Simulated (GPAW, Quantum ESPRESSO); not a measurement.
## O K ELNES/XANES of IrO2 (P4_2/mnm) from DFT

Do two independent programs agree on the O K edge of IrO2 (P4_2/mnm)? The same cell and functional are run with XSpectra and with GPAW.

Program: Quantum ESPRESSO 7.5. Level of theory: core-hole supercells, plane-wave PAW LDA, without spin-orbit coupling (first program; GPAW 26.7.0 follows as the second). Results are calculated unless marked as measured.

An experiment to compare with: “Lithium-Directed Transformation of Amorphous Iridium (Oxy)hydroxides To Produce Active Water Oxidation Catalysts” (2023, pmc:10037335). Amorphous iridium oxyhydroxide was heated with or without residual lithium carbonate, giving either a layered nanocrystalline lithium iridate or rutile IrO2. The products were characterised by diffraction, photoemission and X-ray absorption, and tested as oxygen evolution catalysts in acid. It reports O K-edge features by O K-edge NEXAFS, total electron yield on pelletized powder annealed in air at 500 C; the values are set beside the results at the end.

**1. Set-up**

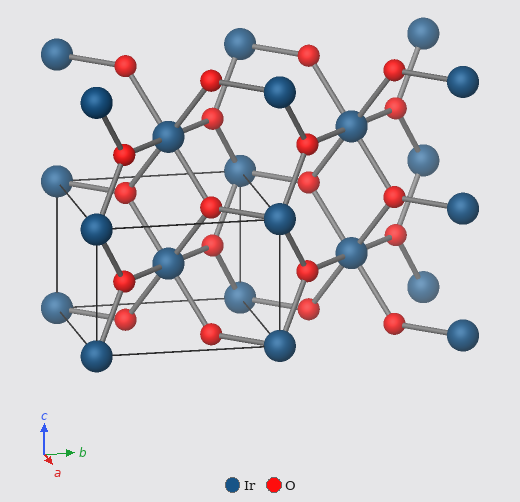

Start, viewed slightly off an axis; iridium blue, oxygen red. 1×2×2 cells are drawn. Some periodic images of atoms are drawn too.

**2. Ground state of the crystal (Quantum ESPRESSO)**

The ground state comes first: it tells whether the system has a gap, which decides how the excited electron is treated.

scf.in

```
&control
   calculation='scf', prefix='x', pseudo_dir='../pp', outdir='tmp', tprnfor=.true.
/
&system
   ibrav=0, nat=6, ntyp=3, nbnd=26
   ecutwfc=50, ecutrho=360
   occupations='smearing', smearing='mv', degauss=0.015
/
&electrons
   conv_thr=6.0e-08, electron_maxstep=120
   mixing_beta=0.5
/
ATOMIC_SPECIES
Ir 1.0 Ir.lda-n-kjpaw.UPF
O3 1.0 O.lda-n-kjpaw.UPF
O 1.0 O.lda-n-kjpaw.UPF
CELL_PARAMETERS angstrom
  4.50510000 0.00000000 0.00000000
  0.00000000 4.50510000 0.00000000
  0.00000000 0.00000000 3.15860000
ATOMIC_POSITIONS crystal
Ir   0.50000000 0.50000000 0.50000000
Ir   0.00000000 0.00000000 0.00000000
O3   0.80770000 0.19230000 0.50000000
O    0.69230000 0.69230000 0.00000000
O    0.19230000 0.80770000 0.50000000
O    0.30770000 0.30770000 0.00000000
K_POINTS automatic
6 6 8 0 0 0
```

Ir.lda-n-kjpaw.ld1.in

```
&input
   title='Ir', zed=77., rel=1, iswitch=3, dft='PZ',
   config='[Xe] 4f14 6s2 6p0 5d7'
/
&inputp
   file_pseudopw='Ir.lda-n-kjpaw.UPF', author='',
   lpaw=.true.,
   pseudotype=3,
   lloc=-1,
   rcloc=2.1,
   which_augfun='PSQ',
   rmatch_augfun_nc=.true.,
   nlcc=.true.,
   new_core_ps=.true.,
   rcore=1.8,
   tm=.true.,
   lgipaw_reconstruction=.true., use_paw_as_gipaw=.true.
/
6
6S  1  0  2.00  0.00  1.90  2.40  0.0
6S  1  0  0.00  0.40  1.90  2.40  0.0
6P  2  1  0.00  0.00  2.30  2.70  0.0
6P  2  1  0.00  6.40  2.30  2.70  0.0
5D  3  2  7.00  0.00  1.10  2.00  0.0
5D  3  2  0.00  4.30  1.10  2.00  0.0
```

O.lda-n-kjpaw.ld1.in

```
&input
   title='O', zed=8., rel=1, iswitch=3, dft='PZ',
   config='[He] 2s2 2p4'
/
&inputp
   file_pseudopw='O.lda-n-kjpaw.UPF', author='',
   lpaw=.true.,
   pseudotype=3,
   lloc=-1,
   rcloc=1.1,
   which_augfun='PSQ',
   rmatch_augfun_nc=.true.,
   nlcc=.true.,
   new_core_ps=.true.,
   rcore=0.7,
   tm=.true.,
   lgipaw_reconstruction=.true., use_paw_as_gipaw=.true.
/
4
2S  1  0  2.00  0.00  1.00  1.30  0.0
2S  1  0  0.00  1.00  1.00  1.30  0.0
2P  2  1  4.00  0.00  0.90  1.35  0.0
2P  2  1  0.00  0.05  0.90  1.35  0.0
```

Command:

```sh
> OMP_NUM_THREADS=1 mpirun --oversubscribe --bind-to none -np 4 pw.x -nk 4 -in scf.in > scf.out
```

The program printed:

```text
     [... banner and references ...]
using ibrav=0 with symmetry is DISCOURAGED, use correct ibrav instead

     G-vector sticks info
     --------------------

     Using Slab Decomposition

     bravais-lattice index     =            0
     lattice parameter (alat)  =       8.5134  a.u.
     unit-cell volume          =     432.6135 (a.u.)^3
     number of atoms/cell      =            6
     number of atomic types    =            3
     number of electrons       =        42.00
     number of Kohn-Sham states=           26
     kinetic-energy cutoff     =      50.0000  Ry
     charge density cutoff     =     360.0000  Ry
     scf convergence threshold =      6.0E-08
     mixing beta               =       0.5000
     number of iterations used =            8  plain     mixing
     Exchange-correlation= SLA  PZ   NOGX NOGC
                           (   1   1   0   0   0   0   0)

     celldm(1)=   8.513405  celldm(2)=   0.000000  celldm(3)=   0.000000
     celldm(4)=   0.000000  celldm(5)=   0.000000  celldm(6)=   0.000000

     crystal axes: (cart. coord. in units of alat)
               a(1) = (   1.000000   0.000000   0.000000 )
               a(2) = (   0.000000   1.000000   0.000000 )
               a(3) = (   0.000000   0.000000   0.701117 )

     reciprocal axes: (cart. coord. in units 2 pi/alat)
               b(1) = (  1.000000  0.000000  0.000000 )
               b(2) = (  0.000000  1.000000  0.000000 )
               b(3) = (  0.000000  0.000000  1.426296 )

     PseudoPot. #1 for Ir:     Pseudo is Projector augmented-wave + core cor, Zval =  9.0

     ../pp/O.lda-n-kjpaw.UPF
     Pseudo is Projector augmented-wave + core cor, Zval =  6.0
     Shape of augmentation charge: PSQ
     Using radial grid of 1095 points,  4 beta functions with:
                l(1) =   0
                l(2) =   0
                l(3) =   1
                l(4) =   1
     Q(r) pseudized with 0 coefficients

     ../pp/O.lda-n-kjpaw.UPF
     Pseudo is Projector augmented-wave + core cor, Zval =  6.0
     Shape of augmentation charge: PSQ
     Using radial grid of 1095 points,  4 beta functions with:
                l(1) =   0
                l(2) =   0
                l(3) =   1
                l(4) =   1
     Q(r) pseudized with 0 coefficients

     atomic species   valence    mass     pseudopotential
     Ir                9.00     1.00000     Ir( 1.00)
     O3                6.00     1.00000     O ( 1.00)
     O                 6.00     1.00000     O ( 1.00)

      4 Sym. Ops. (no inversion) found

   Cartesian axes

     site n.     atom                  positions (alat units)
         1        Ir     tau(   1) = (   0.5000000   0.5000000   0.3505583  )
         2        Ir     tau(   2) = (   0.0000000   0.0000000   0.0000000  )
         3        O3     tau(   3) = (   0.8077000   0.1923000   0.3505583  )
         4        O      tau(   4) = (   0.6923000   0.6923000   0.0000000  )
         5        O      tau(   5) = (   0.1923000   0.8077000   0.3505583  )
         6        O      tau(   6) = (   0.3077000   0.3077000   0.0000000  )

     number of k points=    65  Marzari-Vanderbilt smearing, width (Ry)=  0.0150
                       cart. coord. in units 2pi/alat
        k(    1) = (   0.0000000   0.0000000   0.0000000), wk =   0.0069444
        k(    2) = (   0.0000000   0.0000000   0.1782871), wk =   0.0138889
        k(    3) = (   0.0000000   0.0000000   0.3565741), wk =   0.0138889
        k(    4) = (   0.0000000   0.0000000   0.5348612), wk =   0.0138889
        k(    5) = (   0.0000000   0.0000000  -0.7131482), wk =   0.0069444
[...]
k(   63) = (   0.3333333  -0.3333333   0.3565741), wk =   0.0277778
        k(   64) = (   0.3333333  -0.3333333   0.5348612), wk =   0.0277778
        k(   65) = (   0.3333333  -0.3333333  -0.7131482), wk =   0.0138889

     Dense  grid:    49961 G-vectors     FFT dimensions: (  54,  54,  40)
[...]
3.4494   5.4452   6.4339   6.4339   6.7624   7.4838   7.4838   8.6490
[...]
14.9616  15.7860

          k = 0.0000 0.0000 0.3566 (  2585 PWs)   bands (ev):

[...]
14.2524  15.4618

          k = 0.0000 0.0000 0.5349 (  2606 PWs)   bands (ev):

[...]
13.7297  14.5153

          k = 0.0000 0.0000-0.7131 (  2606 PWs)   bands (ev):

[...]
14.0184  14.0184

          k = 0.0000 0.1667 0.0000 (  2601 PWs)   bands (ev):

[...]
k = 0.0000 0.1667-0.7131 (  2598 PWs)   bands (ev):

[...]
k = 0.0000 0.3333-0.7131 (  2588 PWs)   bands (ev):

[...]
k = 0.0000-0.5000 0.0000 (  2596 PWs)   bands (ev):

[...]
k = 0.0000-0.5000 0.1783 (  2586 PWs)   bands (ev):

[...]
k = 0.0000-0.5000 0.3566 (  2574 PWs)   bands (ev):

[...]
k = 0.0000-0.5000 0.5349 (  2564 PWs)   bands (ev):

[...]
k = 0.0000-0.5000-0.7131 (  2572 PWs)   bands (ev):

[...]
k = 0.1667 0.1667-0.7131 (  2590 PWs)   bands (ev):

[...]
k = 0.1667 0.3333-0.7131 (  2588 PWs)   bands (ev):

[...]
k = 0.1667-0.5000 0.0000 (  2588 PWs)   bands (ev):

[...]
k = 0.1667-0.5000-0.7131 (  2580 PWs)   bands (ev):

[...]
k = 0.3333 0.3333 0.1783 (  2584 PWs)   bands (ev):

[...]
k = 0.3333 0.3333 0.3566 (  2580 PWs)   bands (ev):

[...]
k = 0.3333 0.3333 0.5349 (  2585 PWs)   bands (ev):

[...]
k = 0.3333 0.3333-0.7131 (  2578 PWs)   bands (ev):

[...]
k = 0.3333-0.5000-0.7131 (  2572 PWs)   bands (ev):

[...]
k =-0.5000-0.5000 0.0000 (  2556 PWs)   bands (ev):

[...]
k =-0.5000-0.5000 0.1783 (  2568 PWs)   bands (ev):

[...]
k =-0.5000-0.5000 0.3566 (  2576 PWs)   bands (ev):

[...]
k =-0.5000-0.5000 0.5349 (  2596 PWs)   bands (ev):

[...]
k =-0.5000-0.5000-0.7131 (  2584 PWs)   bands (ev):

[...]
k = 0.1667-0.1667-0.7131 (  2590 PWs)   bands (ev):

[...]
k = 0.3333-0.1667-0.7131 (  2588 PWs)   bands (ev):

[...]
k = 0.3333-0.3333 0.1783 (  2584 PWs)   bands (ev):

[...]
k = 0.3333-0.3333 0.3566 (  2580 PWs)   bands (ev):

[...]
14.2400  15.2221

          k = 0.3333-0.3333 0.5349 (  2585 PWs)   bands (ev):

[...]
14.4951  15.3830

          k = 0.3333-0.3333-0.7131 (  2578 PWs)   bands (ev):

    -8.3439  -8.1983  -8.0270  -7.8750   2.6008   3.1020   3.1401   3.4096
     3.5614   4.9477   5.4409   5.4547   6.5749   6.9509   7.3337   8.0195
     9.0133   9.4894   9.5314  10.1763  10.7434  11.7076  12.5412  13.5105
    14.5151  15.4824

     the Fermi energy is    11.2620 ev

!    total energy              =   -1565.90967953 Ry
     total all-electron energy =    -71869.859583 Ry
     estimated scf accuracy    <          6.1E-09 Ry
     smearing contrib. (-TS)   =       0.00026454 Ry
     internal energy E=F+TS    =   -1565.90994407 Ry

     The total energy is F=E-TS. E is the sum of the following terms:
     one-electron contribution =      -3.06103954 Ry
     hartree contribution      =      40.75795282 Ry
     xc contribution           =     -75.78714960 Ry
     ewald contribution        =    -193.89312583 Ry
     one-center paw contrib.   =   -1333.92658192 Ry

     convergence has been achieved in  12 iterations

     Forces acting on atoms (cartesian axes, Ry/au):

     atom    1 type  1   force =    -0.00000028    0.00000028    0.00000000
     atom    2 type  1   force =     0.00000697   -0.00000697    0.00000000
     atom    3 type  2   force =     0.00520767   -0.00520767    0.00000000
     atom    4 type  3   force =    -0.00520681   -0.00521064    0.00000000
     atom    5 type  3   force =    -0.00521817    0.00521817    0.00000000
     atom    6 type  3   force =     0.00521064    0.00520681    0.00000000

     Total force =     0.014738     Total SCF correction =     0.000069

     XML data file, charge density, pseudopotentials, collected wavefunctions

=------------------------------------------------------------------------------=
   JOB DONE.
=------------------------------------------------------------------------------=
```

Elapsed: 18 s, on 4 MPI ranks of Intel Xeon 6975P-C (Granite Rapids), shared host; peak memory 0.14 GiB.

Absorbing atoms carry a label of their own (element plus a letter or digit), as the spectrum program needs them as separate species.

The mesh shows no gap, so the system is treated as a metal and the core electron is put at the Fermi level (neutral cell).

**3. Spectrum without a core hole, O atom 3 (Quantum ESPRESSO)**

Without a hole the spectrum is the empty density of states of the right symmetry on the absorber, weighted by matrix elements. It needs only the small cell and serves as the baseline.

The absorber has 1 Ir at 1.96 Å and 2 Ir at 2.00 Å (distorted trigonal planar, site symmetry m2m).

xspectra.in

```
&input_xspectra
   calculation='xanes_dipole', edge='K'
   prefix='x', outdir='tmp', xiabs=2, xe0=11.262
   xonly_plot=.false., x_save_file='xanes.sav'
   xniter=3000, xcheck_conv=20, xerror=0.005
   xcoordcrys=.false., xepsilon(1)=1, xepsilon(2)=0, xepsilon(3)=0
/
&plot
   xnepoint=413, xemin=-10, xemax=45, terminator=.true., cut_occ_states=.true.
   xgamma=0.4
/
&pseudos
   filecore='../O.wfc'
/
&cut_occ
   cut_desmooth=0.1, cut_stepl=0.05, cut_stepu=0.05, cut_ierror=1e-5
/
7 7 9 0 0 0
```

Command:

```sh
> OMP_NUM_THREADS=1 mpirun --oversubscribe --bind-to none -np 4 xspectra.x -nk 4 -in xspectra.in > xspectra.out
```

The program printed:

```text
     [... banner and references ...]
Reading input_file

     calculation: xanes_dipole

     xepsilon  [cartesian coordinates]:   1.000000   0.000000   0.000000

     xonly_plot: FALSE
        => complete calculation: Lanczos + spectrum plot

     filecore (core-wavefunction file): ../O.wfc

     main plot parameters:
        cut_occ_states: TRUE
        gamma_mode:  constant
        -> using xgamma [eV]:  0.40
        xemin [eV]: -10.00
        xemax [eV]:  45.00
        xnepoint:  413
        xe0 [eV]:  11.262000 (energy zero read in input file)

[...]
Results of STEP 1 successfully written in x_save_file
     x_save_file name:
     ->  xanes.sav
     x_save_file version:  2

     ... End STEP 1 ...

     ... Begin STEP 2 ...

     The spectrum is calculated using the following parameters:
        xe0 [eV]:   11.2620
        the occupied states are elimintate from the spectrum
        xemin [eV]: -10.00
        xemax [eV]:  45.00
        xnepoint:  413
        constant broadening parameter [eV]:    0.400
        Core level energy [eV]:  -543.1
         (from electron binding energy of neutral atoms in X-ray data booklet)

     Cross-section successfully written in xanes.dat

     ... End STEP 2 ...

                                END JOB XSpectra
```

Run time: 74 s. Hardware: 4 MPI ranks; peak memory 0.11 GiB; 4.9 min of CPU time.

The O K spectrum, O atom 3, no core hole (energy from the energy zero of the input (xe0, at the border of filled and empty states); intensity scaled to a mean of 1 over the first 20 eV; the points at xe0, where the cut of filled states can leave a spike, are interpolated; polarised curves are means over the symmetry-equivalent atoms):

```csv
E (eV),isotropic,ε ⊥ c,ε ∥ c
-2.0,0.08,0.10,0.06
-0.5,0.38,0.51,0.12
1.0,0.78,0.94,0.48
2.5,1.28,0.91,2.01
4.0,2.09,1.67,2.93
5.5,0.54,0.57,0.48
7.0,0.54,0.53,0.57
8.5,1.17,1.09,1.33
10.0,1.45,1.18,1.99
11.5,1.28,1.04,1.76
13.0,1.33,1.57,0.85
14.5,1.11,1.39,0.54
16.0,0.67,0.77,0.46
17.5,0.49,0.42,0.63
19.0,0.38,0.30,0.54
20.5,0.46,0.51,0.37
22.0,0.69,0.86,0.35
23.5,0.53,0.61,0.36
25.0,0.47,0.43,0.56
26.5,0.64,0.70,0.54
28.0,0.48,0.43,0.58
29.5,0.53,0.47,0.67
31.0,0.54,0.43,0.76
```

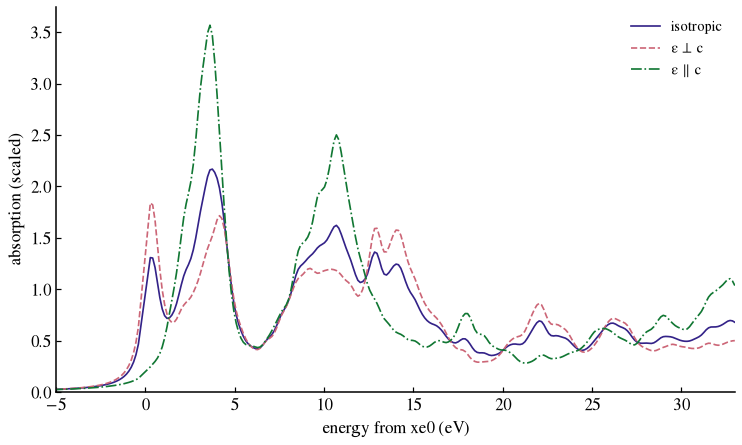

The O K edge, O atom 3, no core hole: main maxima at 3.8, 10.7 and 12.8 eV.

Main maxima below 24 eV (height): 0.3 eV (1.31), 3.8 eV (2.17), 10.7 eV (1.62), 12.8 eV (1.36), 14.0 eV (1.25) and 22.0 eV (0.69). A K edge sees empty p states; the first features are O p mixed into the empty d states of the Ir neighbours, and the broad ones above probably into the cations' higher empty bands.

**4. Another broadening**

The final state's lifetime shortens with energy, so measured features broaden above the edge; the saved Lanczos coefficients are redrawn with a width that grows.

xspectra_plot.in

```
&input_xspectra
   calculation='xanes_dipole', edge='K'
   prefix='x', outdir='tmp', xiabs=2, xe0=11.262
   xonly_plot=.true., x_save_file='xanes.sav'
   xniter=3000, xcheck_conv=20, xerror=0.005
   xcoordcrys=.false., xepsilon(1)=1, xepsilon(2)=0, xepsilon(3)=0
/
&plot
   xnepoint=413, xemin=-10, xemax=45, terminator=.true., cut_occ_states=.true.
   gamma_mode='variable', gamma_energy(1)=4, gamma_energy(2)=25, gamma_value(1)=0.3, gamma_value(2)=2.5
/
&pseudos
   filecore='../O.wfc'
/
&cut_occ
   cut_desmooth=0.1, cut_stepl=0.05, cut_stepu=0.05, cut_ierror=1e-5
/
7 7 9 0 0 0
```

Command:

```sh
> OMP_NUM_THREADS=1 xspectra.x -in xspectra_plot.in > xspectra_plot.out
```

The program printed:

```text
     [... banner and references ...]
Reading input_file
     -------------------------------------------------------------------------

     calculation: xanes_dipole

     xonly_plot: TRUE
        => only the spectrum plot

     main plot parameters:
        cut_occ_states: TRUE
        gamma_mode:  variable
        -> first, constant up to point ( 4.00, 0.30) [eV]
        -> then, linear up to point (25.00, 2.50) [eV]
        -> finally, constant up to xemax
        xemin [eV]: -10.00
        xemax [eV]:  45.00
        xnepoint:  413
[...]
xemin [eV]: -10.00
        xemax [eV]:  45.00
        xnepoint:  413
        energy-dependent broadening parameter:
         -> first, constant up to point ( 4.00, 0.30) [eV]
         -> then, linear up to point (25.00, 2.50) [eV]
         -> finally, constant up to xemax
        Core level energy [eV]:  -543.1
         (from electron binding energy of neutral atoms in X-ray data booklet)

     Cross-section successfully written in xanes.dat

     -------------------------------------------------------------------------
                                END JOB XSpectra
     -------------------------------------------------------------------------
[key lines of the parts left out:]
Fermi level [eV]:  11.6153
```

Elapsed: 8.4 s, on 1 MPI rank; peak memory 0.06 GiB.

With a Lorentzian half width 0.3 eV up to 4 eV, rising linearly to 2.5 eV at 25 eV, the maxima are 0.3 eV (1.51), 3.6 eV (2.33) and 10.4 eV (1.34).

**5. Reference energy of the supercell (Quantum ESPRESSO)**

The photon energy needs a difference of total energies, so the cell and mesh of the coming hole run are first run without a hole.

scf.in

```
&control
   calculation='scf', prefix='x', pseudo_dir='../pp', outdir='tmp', tprnfor=.true.
/
&system
   ibrav=0, nat=12, ntyp=2, nbnd=52
   ecutwfc=50, ecutrho=360
   occupations='smearing', smearing='mv', degauss=0.015
/
&electrons
   conv_thr=1.2e-07, electron_maxstep=120
   mixing_beta=0.5
/
ATOMIC_SPECIES
Ir 1.0 Ir.lda-n-kjpaw.UPF
O 1.0 O.lda-n-kjpaw.UPF
CELL_PARAMETERS angstrom
  4.50510000 0.00000000 3.15860000
  0.00000000 4.50510000 3.15860000
  -4.50510000 0.00000000 3.15860000
ATOMIC_POSITIONS crystal
Ir   0.25000000 0.50000000 0.75000000
Ir   0.75000000 0.50000000 0.25000000
Ir   0.00000000 0.00000000 0.00000000
Ir   0.50000000 0.00000000 0.50000000
O    0.55770000 0.19230000 0.75000000
O    0.05770000 0.19230000 0.25000000
O    0.00000000 0.69230000 0.30770000
O    0.50000000 0.69230000 0.80770000
O    0.94230000 0.80770000 0.75000000
O    0.44230000 0.80770000 0.25000000
O    0.00000000 0.30770000 0.69230000
O    0.50000000 0.30770000 0.19230000
K_POINTS automatic
6 6 6 0 0 0
```

Command:

```sh
> OMP_NUM_THREADS=1 mpirun --oversubscribe --bind-to none -np 4 pw.x -nk 4 -in scf.in > scf.out
```

The program printed:

```text
     [... banner and references ...]
[banner, memory and clock lines left out]
Found identity + (  0.5000  0.0000  0.5000) symmetry
     This is a supercell, fractional translations are disabled
     using ibrav=0 with symmetry is DISCOURAGED, use correct ibrav instead

     G-vector sticks info

     bravais-lattice index     =            0
     lattice parameter (alat)  =      10.3974  a.u.
     unit-cell volume          =     865.2271 (a.u.)^3
[...]
atom    1 type  1   force =    -0.00000000    0.00000000    0.00000123
     atom    2 type  1   force =     0.00000000    0.00000000   -0.00000123
     atom    3 type  1   force =    -0.00000000   -0.00000000    0.00000000
[...]
atom   11 type  2   force =     0.00534347    0.00534347    0.00000000
     atom   12 type  2   force =     0.00534236    0.00534236    0.00000000

     Total force =     0.021352     Total SCF correction =     0.000245

     XML data file, charge density, pseudopotentials, collected wavefunctions
[key lines of the parts left out:]
!    total energy              =   -3131.81910202 Ry
the Fermi energy is    11.2759 ev
convergence has been achieved in  13 iterations
```

Elapsed: 66 s, on 4 MPI ranks; peak memory 0.25 GiB.

Reference energy: -1955678.505 eV with the cores included.

(Continued in part 2 of 5.)

[Banner, clock and machine lines of the logs are left out without a mark of their own.]

[Logs are printed without paths, hosts, clocks, repeated set-up lines and the standing remarks that a program may print on its own settings, such as how far it seeks lower states.]

[Hosts, paths, dates, database ids (printed as entryN), source tags and the programs' standing remarks are cut or masked in the printed files.]

[Lists of maxima count a maximum above −3 eV only where it reaches 4 % of the highest in the window and stands out from its surroundings by 2 % of it (1.5 % where it reaches 55 %); shoulders and weaker maxima are passed over, and of the rest the first, up to two pre-edge ones and the few strongest are named.]
